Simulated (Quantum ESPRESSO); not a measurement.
# Neighbours in RbBr, shell by shell

RbBr in the cubic space group Pm3̄m, a = 3.966 Å. This is the relaxed structure, by LDA in Quantum ESPRESSO.

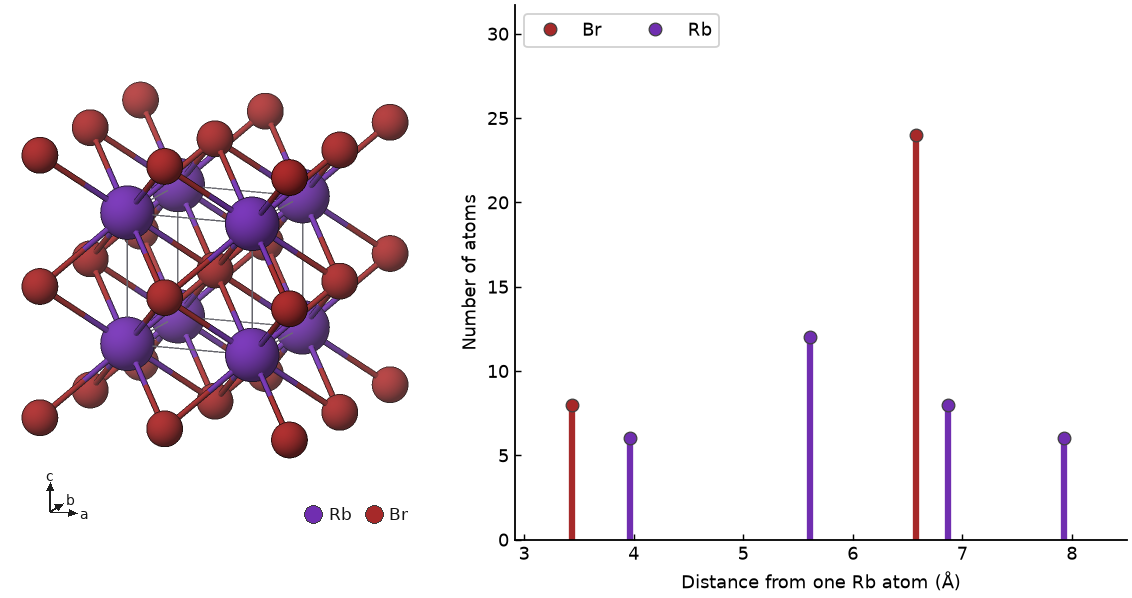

Counting outward from one Rb, the atoms come in shells: 8 Br at 3.44 Å, 6 Rb at 3.97 Å, 12 Rb at 5.61 Å and 24 Br at 6.58 Å. A pair distribution function has its peaks at these distances, each broadened by the atoms' motion. The nearest other Rb atoms lie 3.97 Å away, 1.15 times as far as the first shell.

| distance (Å) | element | atoms |
| --- | --- | --- |
| 3.435 | Br | 8 |
| 3.966 | Rb | 6 |
| 5.609 | Rb | 12 |
| 6.578 | Br | 24 |
| 6.870 | Rb | 8 |
| 7.933 | Rb | 6 |

RbBr normally takes another structure (Fm3̄m).

Run time: 55 s on 4 MPI ranks of Arm Neoverse V1, shared host (Quantum ESPRESSO's pw.x, cell relaxation, LDA, RbBr, 2 atoms, k-mesh 6×6×6, cutoff 76 Ry).

[This study's Quantum ESPRESSO runs used version 7.5.]
